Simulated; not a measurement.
# Density of states and valence spectrum of SnS

SnS in the orthorhombic space group Pnma; a = 11.200 Å, b = 3.987 Å and c = 4.334 Å. Computed with r²SCAN (a plane-wave cutoff of 500 eV and 2 × 6 × 6 k-points); the density of states was taken on 4 × 10 × 10 k-points. Each shell's density of states is weighted with its atomic cross section and its angular factor (linearly polarised light, analyser at 10°) and broadened (Gaussian of 0.1 eV, Lorentzian of 0.2 eV growing by 0.05 eV per eV of depth).

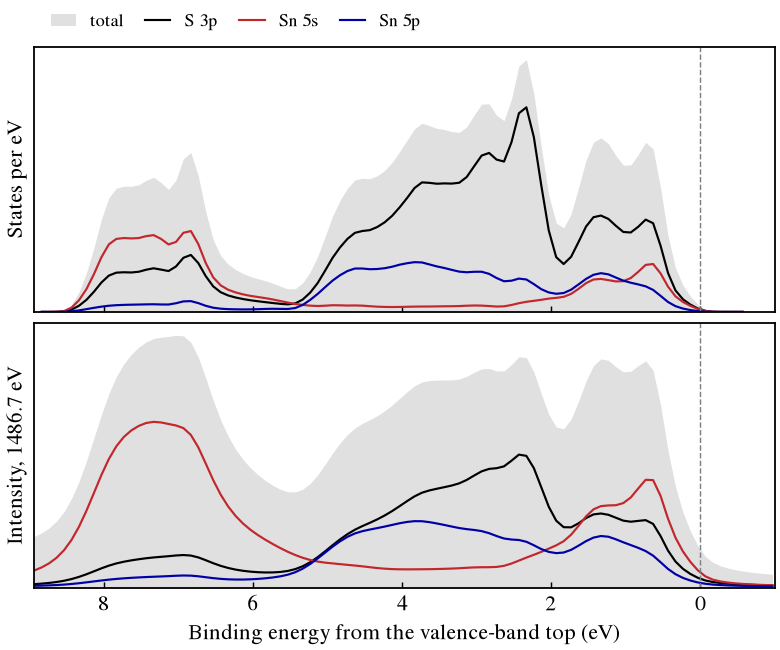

Of the filled states in the plot 58 % are S 3p, but they give 33 % of the intensity that these states yield at 1486.7 eV, since their cross section per electron is small. In the plot the spectrum peaks at 0.7 eV (Sn 5s, 47 %), 1.3 eV (a mix, Sn 5s first with 35 %), 2.4 eV (S 3p, 57 %) and 7.0 eV (Sn 5s, 64 %). Other strong lines lie outside the plot: S 3s at 13.1 eV and Sn 4d at 22.0 eV. Measured levels of such inner shells lie deeper. Spin–orbit coupling, left out here, splits the Sn 4d line. With the lifetime broadening chosen here, their tails reach into the plot and count in the shares.

The levels are Kohn–Sham ones, so measured peaks can lie elsewhere, and satellites and background are missing. The run has no spin–orbit coupling, which matters for Sn.

Measured cost: 2 min on 2 threads of Arm Neoverse V2, shared host (SCF, bands and DOS, r2SCAN, SnS, 8 atoms, k-mesh 2×6×6, cutoff 500 eV, dense mesh 4×10×10).
